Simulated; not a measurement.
# Y2C3: one candidate of a structure search

The task: take a trial cell of Y2C3 to zero force and stress.

Method: DFT PBE, scalar-relativistic, plane waves, PAW.

### Step 1. The starting structure

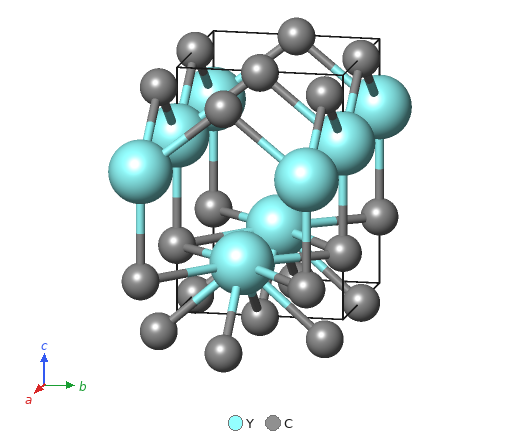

Start, viewed slightly off an axis; yttrium teal, carbon grey. 2×1×1 cells are drawn. Atoms on the faces are drawn again on the opposite ones.

Structure file:

```
CELL_PARAMETERS angstrom
3.75814 0.00000 0.00000
0.00000 3.75814 0.00000
0.00000 0.00000 5.53529
ATOMIC_POSITIONS crystal
Y 0.00000 0.00000 0.72113
Y 0.50000 0.50000 0.28981
C 0.50000 0.00000 0.99346
C 0.00000 0.50000 0.99346
C 0.00000 0.00000 0.27214
```

The cell is invented: species swapped into a database cell of Cu3Te2 (P4mm, No. 99), with C on the Cu sites and Y on the Te sites. The dimensions are guesses.

### Step 2. Probe: one point on a coarse mesh

input.yaml reads:

```yaml
crystal:
  lattice:
    - [3.75814308, 0.0, 0.0]
    - [0.0, 3.75814308, 0.0]
    - [0.0, 0.0, 5.53528941]
  atoms:
    - { symbol: "Y", position: [0.0, 0.0, 0.72112864] }
    - { symbol: "Y", position: [0.5, 0.5, 0.28981033] }
    - { symbol: C, position: [0.5, 0.0, 0.99346125] }
    - { symbol: C, position: [0.0, 0.5, 0.99346125] }
    - { symbol: C, position: [0.0, 0.0, 0.27213845] }
basis:
  ecutwfc: 420
kpoints:
  mp_grid: { grid: [4, 4, 4] }
hamiltonian:
  xc: pbe
scf:
  occupations: { method: gaussian, width: 0.1 }
  lower_state_search: "off"
output:
  forces: true
  stress: true
  eigenvalues: true
```

The run is started by

```sh
> dft run input.yaml --threads 1 --pin off --max-ram 2560MiB --backend cpu --events-out ev --progress --plain --runs-dir out
```

The program printed (excerpt; [...] marks lines left out):

```text
[...]
SCF converged after 7 iterations
Free energy (F): -8443.664634 eV
[...]
E sigma→0 (E₀):  -8443.653067 eV
Entropy (-TS):   -0.023135 eV (-4.627 meV/atom)
Fermi energy:    10.175359 eV
[...]
--- Forces (eV/Å), atoms counted from 1 ---
  atom   1  Y      0.00000000     0.00000000     1.24383546
  atom   2  Y     -0.00000000    -0.00000000    -2.72668362
  atom   3  C      0.00000000     0.00000000     0.60184458
  atom   4  C      0.00000000     0.00000000     0.60184458
  atom   5  C      0.00000000    -0.00000000     0.27921253
[...]
--- Stress (GPa, compression-positive) ---
       -2.263354      -0.000000       0.000000
       -0.000000      -2.263354      -0.000000
       -0.000000      -0.000000      -9.677528
  P = ⅓ Tr σ = -4.7347 GPa (-47.347 kbar)
--- Band table (eV; the first three rows and the last of 18) ---
  k-point 0: bands = ["-31.5274", "-31.3975", "-11.9133", "-11.5867", "-11.5867", "-11.4494", "-11.3260", "-11.3260", "-1.9153", "1.9842", "2.5562", "6.9058", "6.9672", "6.9672", "8.3597", "9.8946", "9.8946", "10.9845", "11.2638", "11.9344", "11.9344", "12.0302"]
[...]
```

It took 2.1 s on 1 thread of Arm Neoverse V2, shared host; peak memory 0.29 GiB.

From the probe: pressure -4.7 GPa, largest force 2.73 eV/Å, gap on this mesh none (metal). A cheap, loose relaxation comes first.

### Step 3. Spin check on a coarse mesh

input.yaml, as its differences from that of step 2:

```diff
@@ -8,5 +8,5 @@
     - { symbol: "Y", position: [0.5, 0.5, 0.28981033] }
-    - { symbol: C, position: [0.5, 0.0, 0.99346125] }
-    - { symbol: C, position: [0.0, 0.5, 0.99346125] }
-    - { symbol: C, position: [0.0, 0.0, 0.27213845] }
+    - { symbol: C, position: [0.5, 0.0, 0.99346125], spin: 1.0 }
+    - { symbol: C, position: [0.0, 0.5, 0.99346125], spin: 1.0 }
+    - { symbol: C, position: [0.0, 0.0, 0.27213845], spin: 1.0 }
 basis:
@@ -24 +24,4 @@
   eigenvalues: true
+  populations: true
+magnetization:
+  spin_polarized: true
```

The run is started by

```sh
> dft run input.yaml --threads 1 --pin off --max-ram 2560MiB --backend cpu --events-out ev --progress --plain --runs-dir out
```

The program printed (excerpt; [...] marks lines left out):

```text
[...]
SCF converged after 20 iterations
Magnetization: 0.0000 μB (17.0000 up, 17.0000 down)
Absolute magnetization: 0.0000 μB (∫|ρ↑−ρ↓|, with the PAW one-centre terms)
Spin contamination: 0.0000 ħ² per cell (⟨S²⟩ above its minimum at these occupations)
[...]
       -0.000000      -2.263184      -0.000000
       -0.000000      -0.000000      -9.677852
  P = ⅓ Tr σ = -4.7347 GPa (-47.347 kbar)
--- Band table (eV; the first three rows and the last of 36) ---
[... band rows left out ...]
[...]
--- Löwdin populations: 5 sites ---
  site symbol       q [e]    m [muB]
     0      Y     10.5193     0.0000
     1      Y     10.4074     0.0000
     2      C      4.2976     0.0000
     3      C      4.2976     0.0000
     4      C      4.3854     0.0000
  spilling = 0.002725 (of n_electrons = 34.000000)
```

Run time: 11 s. Hardware: 1 thread of Arm Neoverse V2, shared host; peak memory 0.32 GiB.

Site by site:

```
atom  Löwdin electrons
  Y1             10.52
  Y2             10.41
  C3              4.30
  C4              4.30
  C5              4.39
```

The same cell is solved with trial moments on C. The largest site moment that stays is 0.00 μB and the cell's total 0.00 μB. The workflow keeps spin only above 0.25 μB on a site, so the next run goes without spin.

(Continued in part 2 of 3.)
